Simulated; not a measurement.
ZrS3 (layers cut from the bulk crystal), computed twice by G0W0.

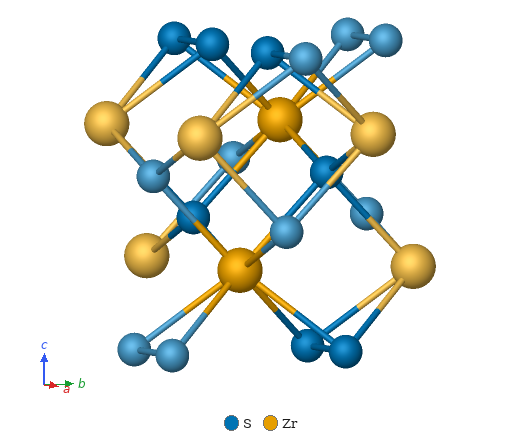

The structure (sulfur blue, zirconium orange). Some periodic images of atoms are drawn too.

The cell holds 8 atoms: 6 S and 2 Zr. Cell: a = 5.109 Å, b = 3.612 Å, c = 35.000 Å, α = 90.0°, β = 90.0°, γ = 90.0°. It derives from ZrS3. Vacuum lies along c.

```xyz
8
Lattice="5.1089 0.0000 0.0000 0.0000 3.6117 0.0000 0.0000 0.0000 35.0000" Properties=species:S:1:pos:R:3
S     4.4943    2.7088   14.5526
S     2.4086    2.7088   14.5532
Zr    3.4518    0.9029   16.1209
S     0.8973    0.9029   17.0082
S     3.4518    2.7088   17.9918
Zr    0.8973    2.7088   18.8791
S     1.9405    0.9029   20.4468
S     4.9636    0.9029   20.4474
```

The structure was relaxed with PBE-D3(BJ). The runs that relaxed it are not among those shown.

The first (start PBE, 4×4×1 mesh, 205 empty bands, screening to 27 eV, PAW set soft_1 files; 4 threads of Arm Neoverse V2, shared host) gave, on its mesh: starting gap 1.09 eV, G0W0 gap 2.11 eV, mean of 1 + 4πα/V (set by the cell height) 2.53, 69 s.

**Question.** The second changes frequency model from contour deformation to plasmon pole. What does it give?

It gave: starting gap 1.09 eV, G0W0 gap 2.20 eV, mean of 1 + 4πα/V (set by the cell height) 2.53, 81 s. The G0W0 gap moves by +0.09 eV, +0.00 eV from the start and +0.09 eV from the correction. Σc changes by +0.01 eV at the valence top and +0.10 eV at the conduction bottom, and Σx − Vxc between them by +0.00 eV.

Limits: not at the basis limit; coarse mesh for a sheet; no spin-orbit coupling.

[Paths, hosts, dates, memory and timing lines, banners, echoed tables and standing remarks are left out of the program output.]

[Logs are printed without paths, hosts, clocks, repeated set-up lines and the standing remarks that a program may print on its own settings, such as how far it seeks lower states.]

[Runs of the session that timed out or met a known fault of the program may be left out.]

[Cells called generated may have been cut or substituted from an entry of the Crystallography Open Database or the Materials Project.]

[Hosts, paths, dates, database ids (printed as entryN), source tags and the programs' standing remarks are cut or masked in the printed files.]
